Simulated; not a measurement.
# O_i in Na₂MoO₄: formation energy and charge states

An O interstitial, placed in a void with 8 neighbours (O_i) in Na₂MoO₄ (Fd3̄m), in a supercell of 56 atoms, by PBEsol. Formation energies are given with chemical potentials of the pure elements. For O this is the O-rich limit, where the defect costs the least; other conditions shift all charge states alike. Each straight piece belongs to one charge state, whose charge is the slope; dots mark the transition levels.

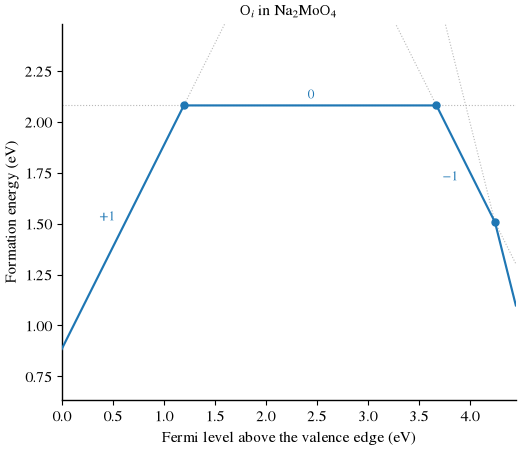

As the Fermi level rises through the gap, the lowest state goes +1 → 0 → −1 → −2. The transition levels are ε(+1/0) = 1.20 eV, ε(0/−1) = 3.67 eV and ε(−1/−2) = 4.24 eV, counted from the valence edge.

| charge state | formation energy at the valence edge (eV) | at the conduction edge (eV) |
| --- | --- | --- |
| +1 | 0.88 | 5.33 |
| 0 | 2.08 | 2.08 |
| −1 | 5.75 | 1.30 |
| −2 | 10.00 | 1.10 |

Charge states from +1 to −2 were run. Only this site was run; in some charge states another one may be lower. Charged states carry corrections for the periodic images and the potential's zero, of up to 0.82 eV. PBEsol gives a gap of 4.45 eV, probably less than the measured one, and it can misplace deep levels by an eV or more.

Values given without a source come from calculations.

Measured cost of this study's runs, whether or not they are used above, all on 4 threads of Intel Xeon 6975P-C (Granite Rapids), shared host:

| run | level | formula | atoms | charge | k-mesh | cutoff | runs | wall time |
| --- | --- | --- | --- | --- | --- | --- | --- | --- |
| relaxation of atoms | PBEsol | Na16Mo8O33 | 57 | -2 to 0 | 1×1×1 | 420 eV | 2 | 52 s to 2.3 min each |
| relaxation of atoms | PBEsol, spin-polarised | Na16Mo8O33 | 57 | -2 to +1 | 1×1×1 | 420 eV | 4 | 1.8 to 7.3 min each |
| relaxation of atoms | PBEsol | Na2MoO4 | 56 | 0 | 1×1×1 | 420 eV | 1 | 9.6 s |
| SCF and bands | PBEsol | Na2MoO4 | 14 | 0 | 5×5×5 | 420 eV | 2 | 7.3 to 7.6 s each |
| SCF, from a saved state | PBEsol | Na16Mo8O33 | 57 | -2 to 0 | 2×2×2 | 420 eV | 6 | 37 s to 4 min each |
| SCF and fields at the nuclei, from a saved state | PBEsol, spin-polarised | Na16Mo8O33 | 57 | -2 to +1 | 2×2×2 | 420 eV | 4 | 73 s to 1.9 min each |
| SCF | PBEsol | Na2MoO4 | 56 | 0 | 2×2×2 | 420 eV | 1 | 6.7 s |
| place-levels (post-processing) | PBEsol | Na16Mo8O33 | 57 | 0 | – | – | 1 | 0.93 s |

Each time is that of one step. Some steps read the files of earlier runs, which need not all be listed here.
